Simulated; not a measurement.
**LaAs: density, localisation and related maps**

Input file:

```
crystal:
  lattice:
    - [0.0, 3.0755, 3.0755]
    - [3.0755, 0.0, 3.0755]
    - [3.0755, 3.0755, 0.0]
  atoms:
    - { symbol: La, position: [0.5, 0.5, 0.5], spin: 0.5 }
    - { symbol: As, position: [0.0, 0.0, 0.0] }
hamiltonian:
  xc: rpbe
  pseudopotentials: { kind: nc, accuracy: standard }
  dispersion: d4
magnetization:
  spin_polarized: true
kpoints:
  mp_grid: { grid: [8, 8, 8] }
scf:
  occupations: { method: fermi_dirac, width: 0.1 }
output:
  forces: true
  stress: true
  eigenvalues: true
  write_density: true
  write_potential: true
  elf: true
  volumetric_format: npy
```

Launched as:

```sh
dft run input.yaml --threads 2 --pin off --max-ram 5120MiB --backend cpu --events-out ev --progress --plain --runs-dir out
```

Below, planes, directions and counts refer to the conventional cell (a = 6.15 Å, b = 6.15 Å, c = 6.15 Å, α = 90.00°, β = 90.00°, γ = 90.00°).

Space group Fm-3m; the program warned that a starting moment wasn't kept; spin-polarised, but the moments vanished.

These are results of an electronic-structure code, Kohn-Sham DFT of a periodic cell, RPBE with D4, PseudoDojo standard, not measurements.

In a pseudopotential calculation such maps are meaningful between the atoms, not at the nuclei.

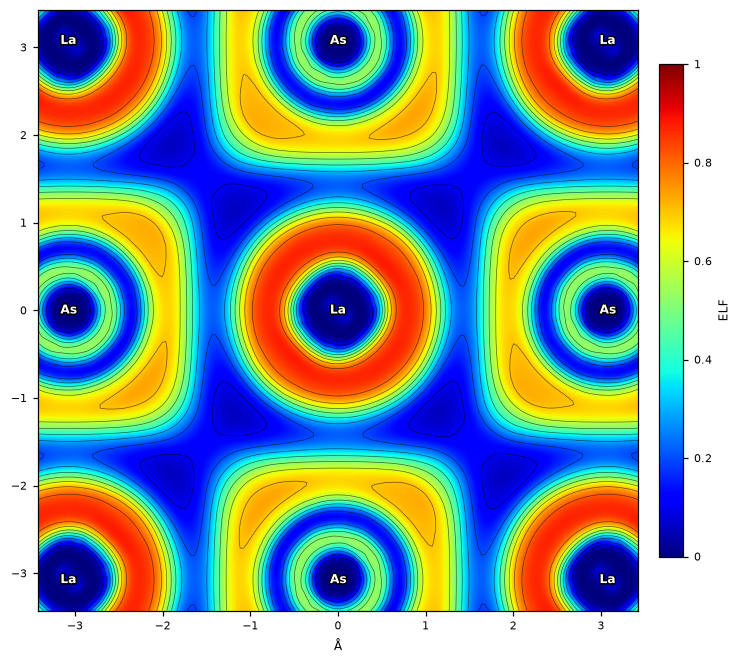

Figure 1. Electron localisation function on the (001) plane of the conventional cell.

What do the fields say about this system?

Answer. The plane passes through La and As nuclei. La–As (3.08 Å): the ELF is about 0.25 at the midpoint. The features right at La lie inside the core regions, where the map follows smoothed inner orbitals and isn't to be read closely.

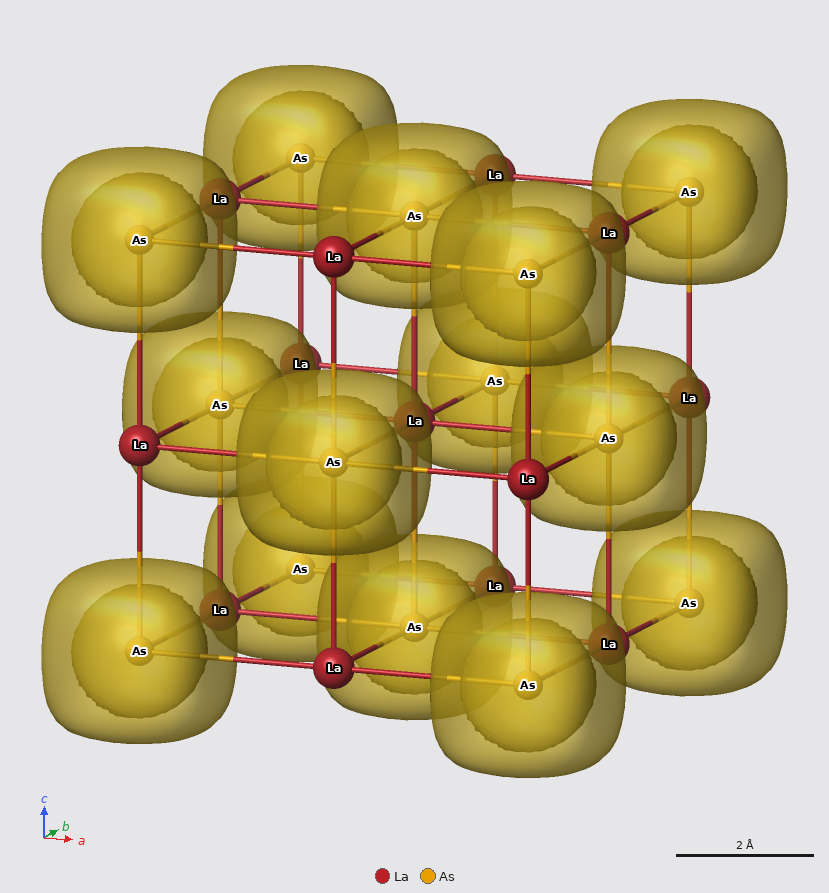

Figure 2. Isosurface of the ELF at 0.6 (yellow), seen slightly off an axis. Only the valence region is drawn (cores and ρ < 0.01 e/Å³ removed). Sticks mark near contacts.

Describe the localisation domains.

Answer. At this value the surface marks out four regions wrapped around As (the valence shell of each), counted in one cell of 8 atoms. Any copies at cell faces, edges or corners count once.

Does the calculation give a band gap?

Answer. It is gapless in this calculation (a metal or semimetal).

Timing: the RPBE+D4 single point behind this (2 atoms in its input) took 25 s of wall time on 2 threads of Arm Neoverse V1, with a peak memory of 0.7 GiB. The host was shared with other jobs. The program was a development build.
